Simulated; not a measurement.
## Run report: HCl, geometry relaxation

The run: geometry relaxation of HCl. Method and program: RKS PBE0-D4/def2-TZVP.

Figures and captions count atoms from 1; the log counts them from 0 in places.

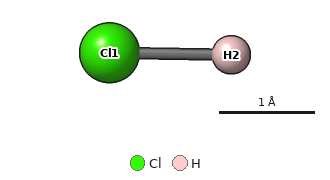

*The input geometry (ball-and-stick view, seen at a tilt; atoms are numbered from 1 in the order of the input).*

**Input file**
```yaml
crystal:
  periodic: [false, false, false]
  atoms:
    - {symbol: Cl, position_ang: [1.528145, -1.966615, -1.028110]}
    - {symbol: H, position_ang: [0.386623, -2.201577, -0.491596]}
basis:
  gaussian: {orbitals: def2-TZVP}
hamiltonian: {xc: pbe0, dispersion: d4}
relax: {f_tol: 0.005, max_steps: 200}
```

Run on 8 threads of Intel Xeon, 54 GiB of memory available, shared host.

Launch command:
```bash
dft run in.yaml --threads 8 --pin off --events-out ev --progress --plain --max-ram 19148MiB
```

**The program's output**
```
Functional definition: PBE0
  name "PBE0"
  cite "Adamo & Barone, J. Chem. Phys. 110, 6158 (1999) doi:10.1063/1.478522"
  cite "Perdew, Burke & Ernzerhof, Phys. Rev. Lett. 77, 3865 (1996) doi:10.1103/PhysRevLett.77.3865"
  parent pbe
  parameter a = 0.25
  parameter kappa = 0.804
  parameter beta = 0.06672455060314922
  exchange = (1 - a)*pbe_x(kappa = kappa, mu = beta*pi^2/3) + a*exact_x
  correlation = pbe_c(beta = beta)
312 factors; their error is unknown
mean field evaluation 1: about -12535.0596 eV, gradient 9.4e0 eV
mean field evaluation 2: about -12535.1409 eV, gradient 8.7e0 eV
mean field evaluation 4: about -12535.2776 eV, gradient 2.2e-1 eV
mean field evaluation 8: about -12535.3162 eV, gradient 5.7e-4 eV
mean field -12535.31617905 eV, -460.6643728375 hartree, gradient 4.2e-5 eV, S^2 0.000000; 0 other end points of the search recorded, 0 dependent functions left out
the calculation of the forces begins
reference -12535.31619441 eV, -460.6643734021 hartree; 9, 9 occupied and 34, 34 virtual orbitals, 312 factors
relax step   1: F+E_penalty+E_count = -12535.32076023 eV  Δ(F+E_penalty+E_count) = +0.000e0 eV  max|allowed force component| = 1.181e-1 eV/Å  Δτ_max = 0.0000 Å  (21 SCF iters, accepted)
these checks for a lower state are left out or cut short: starts, cluster_reference, orbital_swaps, neighbouring_geometries, increment
312 factors; their error is unknown
mean field evaluation 16: about -12535.3164 eV, gradient 9.6e-6 eV
mean field -12535.31641160 eV, -460.6643813838 hartree, gradient 9.9e-6 eV, S^2 0.000000; 0 other end points of the search recorded, 0 dependent functions left out
the calculation of the forces begins
reference -12535.31642696 eV, -460.6643819480 hartree; 9, 9 occupied and 34, 34 virtual orbitals, 312 factors
relax step   2: F+E_penalty+E_count = -12535.32099084 eV  Δ(F+E_penalty+E_count) = -2.306e-4 eV  max|allowed force component| = 4.813e-2 eV/Å  Δτ_max = 0.0012 Å  (25 SCF iters, accepted)
these checks for a lower state are left out or cut short: starts, cluster_reference, orbital_swaps, neighbouring_geometries, increment
312 factors; their error is unknown
mean field -12535.31645841 eV, -460.6643831040 hartree, gradient 6.4e-6 eV, S^2 0.000000; 0 other end points of the search recorded, 0 dependent functions left out
the calculation of the forces begins
reference -12535.31647376 eV, -460.6643836679 hartree; 9, 9 occupied and 34, 34 virtual orbitals, 312 factors
relax step   3: F+E_penalty+E_count = -12535.32103631 eV  Δ(F+E_penalty+E_count) = -4.547e-5 eV  max|allowed force component| = 3.284e-4 eV/Å  Δτ_max = 0.0008 Å  (19 SCF iters, accepted)
312 factors; their error is unknown
mean field evaluation 32: about -12535.2775 eV, gradient 6.1e-1 eV
```

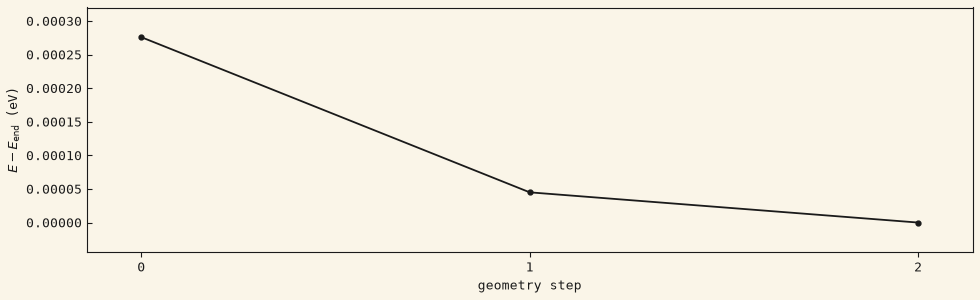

*Progress of the relaxation, step by step (the first geometry is step 0 here and step 1 in the log).*

The atoms keep their places after the best rigid fit (all moves are under 0.005 Å). Among the contacts that change: Cl1–H2 1.283 → 1.279 Å. The energy falls by next to nothing (0.0 eV) in 2 geometry steps. The largest force component goes from 0.12 to 0.00033 eV/Å. (Atoms are counted from 1 in the order of the input.)

```
mean field -12535.31645841 eV, -460.6643831040 hartree, gradient 6.5e-6 eV, S^2 0.000000; 1 other end points of the search recorded, 0 dependent functions left out
the calculation of the forces begins
reference -12535.31647376 eV, -460.6643836679 hartree; 9, 9 occupied and 34, 34 virtual orbitals, 312 factors
Total energy: -12535.32105166 eV, -460.6645519026 hartree
Atom 0 at     1.526296    -1.966996    -1.027241 Å, force     0.000328     0.000068    -0.000154 eV/Å
Atom 1 at     0.388472    -2.201196    -0.492465 Å, force    -0.000328    -0.000068     0.000154 eV/Å
Dipole moment:    -0.233651    -0.048093     0.109816 e Å
```

**Trajectory as extended XYZ (Å, eV, eV/Å), 3 frames, from step=1 to step=3**
```
2
Properties=species:S:1:pos:R:3:forces:R:3 step=1 energy=-12535.32076
Cl    1.5281   -1.9666   -1.0281   -0.1181  -0.0243   0.0555
H     0.3866   -2.2016   -0.4916    0.1181   0.0243  -0.0555
2
Properties=species:S:1:pos:R:3:forces:R:3 step=2 energy=-12535.32099
Cl    1.5270   -1.9668   -1.0276   -0.0481  -0.0099   0.0226
H     0.3877   -2.2014   -0.4921    0.0481   0.0099  -0.0226
2
Properties=species:S:1:pos:R:3:forces:R:3 step=3 energy=-12535.32104
Cl    1.5263   -1.9670   -1.0272    0.0003   0.0001  -0.0002
H     0.3885   -2.2012   -0.4925   -0.0003  -0.0001   0.0002
```

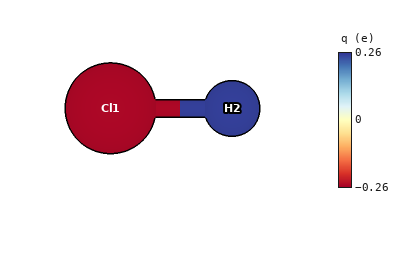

*Mulliken charges, as the colour of each atom (ball-and-stick view, seen on its broad side; atoms are numbered from 1 in the order of the input; Mulliken charges depend strongly on the basis).*

By element: Cl −0.25 and H +0.25 e.

**Results in brief**

```csv
quantity,value
outcome,converged
total energy,−12535.3211 eV
mean-field energy,−12535.3165 eV
dispersion energy,−0.0046 eV
SCF solution under orbital rotations,stable
largest force (length of the vector) at the end,under 0.001 eV/Å
dipole moment,1.26 D
peak memory,0.46 GiB
```

The PBE0-D4/def2-TZVP relaxation behind this (2 atoms in its input) took 0.4 s on 8 threads of Intel Xeon Platinum 8488C. The machine was shared, and the program was a development build.
